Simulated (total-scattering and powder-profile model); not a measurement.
# Thermal motion in the pair distribution function of BaMnP₂O₇

BaMnP₂O₇, triclinic, space group P1̄ (No. 2), with a = 5.442 Å, b = 7.235 Å, c = 7.589 Å, α = 102.3°, β = 91.1° and γ = 93.7° (computed by DFT). G(r) was computed for X-rays from the same positions with three strengths of thermal motion, and cut at Q = 20 Å⁻¹.

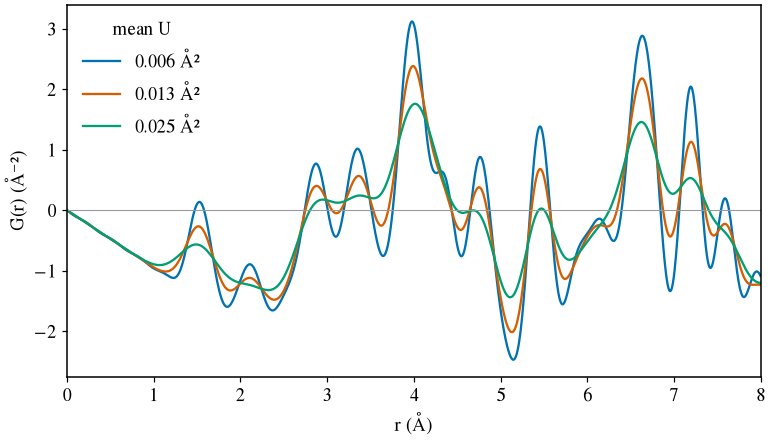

The highest peak shown, at 3.98 Å, sinks from 3.1 to 1.8 Å⁻² as the mean square displacement of the atoms (along one direction) goes from 0.006 to 0.025 Å². A pair's distance spreads by the displacements of both atoms, so its peak has the variance Uᵢ + Uⱼ; the number of pairs, and with it the area, stays. In this model the atoms move independently. Real neighbours move partly together, which keeps the first peaks sharper. The structure is taken as given: this run doesn't tell whether it is the form that the compound takes at room conditions.
